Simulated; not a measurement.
# MoS2: the cost of one run

Method: DFT PBEsol, scalar-relativistic, plane waves, PAW.

2 further runs of the same task are left out: 2 set aside as unsound or not needed.

### Step 1. The starting structure

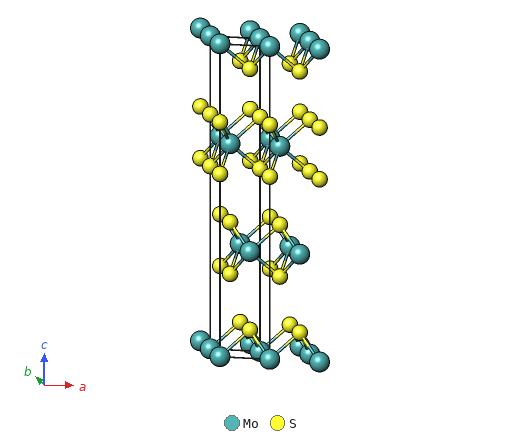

Start, viewed slightly off an axis; molybdenum teal, sulfur yellow. 2×2×1 cells are drawn. Atoms on the faces are drawn again on the opposite ones. The cell drawn here is the conventional one.

Structure file:

```xyz
3
Lattice="1.5715 0.9073 6.2851 -1.5715 0.9073 6.2851 0.0000 -1.8147 6.2851" Properties=species:S:1:pos:R:3 pbc="T T T"
Mo    0.0000    0.0000   18.8508
S     0.0000    0.0000    7.8390
S     0.0000    0.0000    4.7229
```

It goes back to an entry of the Materials Project, which need not be the stable form.

This cell was relaxed beforehand with the same method: volume 17.92 Å³/atom, gap on the mesh 1.01 eV.

The other end member, MoSe2, was computed beforehand with the same settings: E(σ→0) = -15748.0353 eV for 3 atoms, gap 0.97 eV on its own mesh.

### Step 2. A common cell for all compositions

The supercell (1 0 -1; -1 2 -1; 0 0 1, in the relaxed cell's vectors) has 6 atoms and 4 S sites. Mesh and smearing are the same for all, so that energies can be compared.

### Step 3. End member MoS2 in the supercell

input.yaml

```yaml
crystal:
  lattice:
    - [1.5715348689, 2.7219782387, 0.0]
    - [-4.7146046066, 2.7219782387, 0.0]
    - [0.0, -1.8146521592, 6.2850596631]
  atoms:
    - { symbol: Mo, position: [0.4996524359, 0.4998841453, 0.9993048718] }
    - { symbol: Mo, position: [0.9996524359, 0.9998841453, 0.9993048718] }
    - { symbol: S, position: [0.623625736, 0.2078752453, 0.2472514719] }
    - { symbol: S, position: [0.123625736, 0.7078752453, 0.2472514719] }
    - { symbol: S, position: [0.3757233281, 0.1252411094, 0.7514466563] }
    - { symbol: S, position: [0.8757233281, 0.6252411094, 0.7514466563] }
basis:
  ecutwfc: 420
kpoints:
  mp_grid: { grid: [10, 6, 10] }
hamiltonian:
  xc: pbesol
scf:
  occupations: { method: gaussian, width: 0.02 }
output:
  forces: true
  stress: true
  eigenvalues: true
relax:
  adjacent_minimum: "off"
  f_tol: 0.015
  max_steps: 60
  cell: { stress_tol: 0.15 }
```

Launch:

```sh
$ dft run input.yaml --threads 1 --pin off --max-ram 2560MiB --backend cpu --events-out ev --progress --plain --runs-dir out
```

**Question.** How long does this run take on 1 thread of Arm Neoverse V1, shared host, and how much memory does it need?

About 2.2 min, with a peak of 0.67 GiB.
